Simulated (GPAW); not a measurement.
Consider CaS (Oldhamite, Fm-3m).

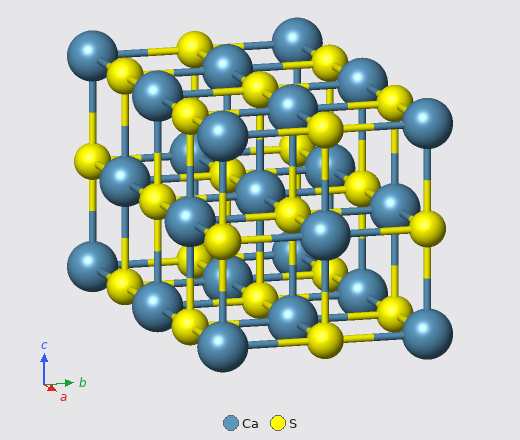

The structure (calcium blue, sulfur yellow). 2×1×1 conventional cells are drawn. Some periodic images of atoms are drawn too.

```
Ca S
1.0
     0.00000    2.84300    2.84300
     2.84300    0.00000    2.84300
     2.84300    2.84300    0.00000
Ca S
1 1
Direct
  0.00000 0.00000 0.00000
  0.50000 0.50000 0.50000
```

Absorber: atom 2, with 6 Ca at 2.84 Å (octahedral, site symmetry m-3m). Method: GPAW, PBE, full core hole (charged cell), 8-atom cell with 5.7 Å between holes, 4×4×4 k points, dipole transitions, Gaussian full width 0.9 eV up to 4 eV, rising linearly to 3.5 eV at 25 eV.

The database entry behind the starting cell differs from later determinations by our own check (0.1 to 0.3 % short, probably kX units), so it need not match the best structure at ambient conditions.

Question: Where do the maxima of the S K edge fall?

Main maxima up to 24 eV above the zero (height): 3.1 eV (2.43), 4.7 eV (1.80), 7.3 eV (2.18), 11.8 eV (0.80) and 16.1 eV (1.23). A K edge sees empty p states on the absorber. The total-energy difference plus the lowest empty eigenvalue puts the zero at 2483.06 eV. One term is added: -16.94 eV, since the hole is spin-paired here and a spin-polarised one costs that much less in the free atom (computed apart). The photon energy is then 2466.12 eV. The functional and the charged cell's background leave an error of a few eV in such absolute values.

The S K spectrum (energy from the lowest empty level; intensity scaled to a mean of 1 over the first 20 eV):

```csv
E (eV),intensity
-2.0,0.00
-0.5,0.00
1.0,0.35
2.5,1.36
4.0,1.25
5.5,0.94
7.0,2.02
8.5,1.00
10.0,0.32
11.5,0.79
13.0,0.71
14.5,0.88
16.0,1.23
17.5,0.94
19.0,0.82
20.5,0.93
22.0,0.89
23.5,1.14
25.0,1.66
26.5,1.62
28.0,1.08
```

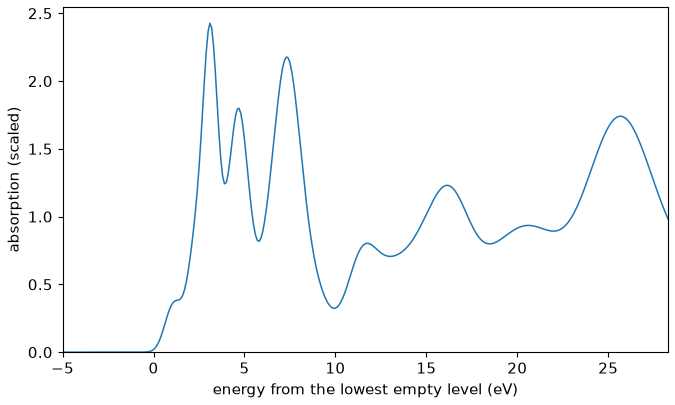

The S K edge.

The holes are only 5.7 Å apart, so the shape is probably not converged with cell size; no larger cell was run here. The mesh is coarse (0.28 Å⁻¹ between points), so small maxima may be mesh ripples. The structure is a published determination, not relaxed.

Wall times of the underlying runs (GPAW, PBE, CaS, cutoff 430 eV), all on 2 MPI ranks of Arm Neoverse V2, shared host:

| run | atoms | k-mesh | spectrum's k-mesh | empty bands | core hole | wall time |
| --- | --- | --- | --- | --- | --- | --- |
| SCF | 2 | 8×8×8 | – | – | – | 5.9 s |
| core-level spectrum | 8 | 3×3×3 | 4×4×4 | 112 | FCH | 64 s |

[Banner, clock and machine lines of the logs are left out without a mark of their own.]

[Logs are printed without paths, hosts, clocks, repeated set-up lines and the standing remarks that a program may print on its own settings, such as how far it seeks lower states.]

[Hosts, paths, dates, database ids (printed as entryN), source tags and the programs' standing remarks are cut or masked in the printed files.]

[Lists of maxima count a maximum above −3 eV only where it reaches 4 % of the highest in the window and stands out from its surroundings by 2 % of it (1.5 % where it reaches 55 %); shoulders and weaker maxima are passed over, and of the rest the first, up to two pre-edge ones and the few strongest are named.]
